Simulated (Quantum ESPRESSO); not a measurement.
# The Cl K edge of ZrCl with and without a core hole

ZrCl, trigonal, space group P3̄m1 (No. 164), a = 3.347 Å and c = 9.568 Å. Nearest to the absorbing atom are three Zr at 2.64 Å. Quantum ESPRESSO's XSpectra gave the spectrum, with PBEsol and dipole transitions into the empty bands. The lines are broadened by a Lorentzian of 0.4 eV half width that widens to 1.75 eV at 25 eV.

Both curves are for the same site and scaled to the same mean over the first 20 eV, so a change of the whole doesn't show. Each counts energy from its own Fermi level.

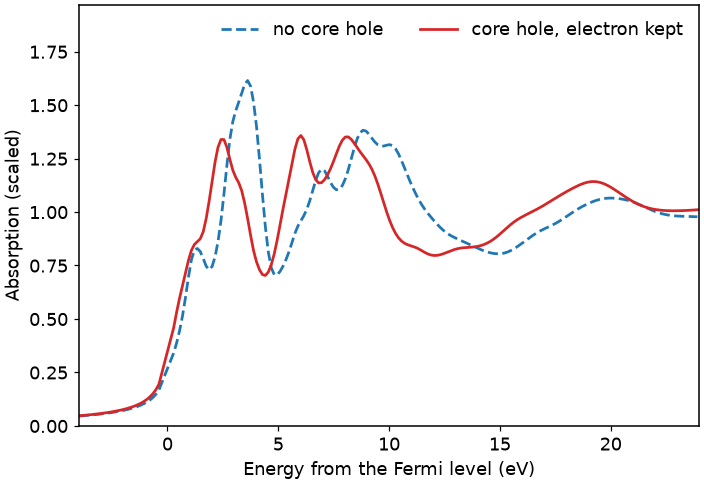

Point by point the curves differ by up to 43 % of the greatest height. A strong maximum moves from 3.6 to 2.5 eV and shrinks to 83 % of its height. The holes repeat every 5.8 Å, close enough that they may still act on each other. The structure is taken as given: this run doesn't tell whether it is the form that the compound takes at room conditions.

Unless a measurement is named, the values are calculated.

What the underlying runs cost (PBEsol, ZrCl, cutoff 51 Ry), all on 4 MPI ranks of AMD EPYC 7571, shared host:

| program | run | atoms | k-mesh | core hole | wall time |
| --- | --- | --- | --- | --- | --- |
| Quantum ESPRESSO's pw.x | SCF | 4 | 9×9×3 | – | 40 s |
| Quantum ESPRESSO's xspectra.x | absorption spectrum | 4 | 10×10×3 | – | 5.5 min |
| Quantum ESPRESSO's pw.x | SCF | 12 | 5×5×3 | XCH | 2.9 min |
| Quantum ESPRESSO's xspectra.x | absorption spectrum | 12 | 6×6×3 | XCH | 19 min |

Each time is that of one step. Some steps read the files of earlier runs, which need not all be listed here.

[This study's Quantum ESPRESSO runs used version 7.5.]
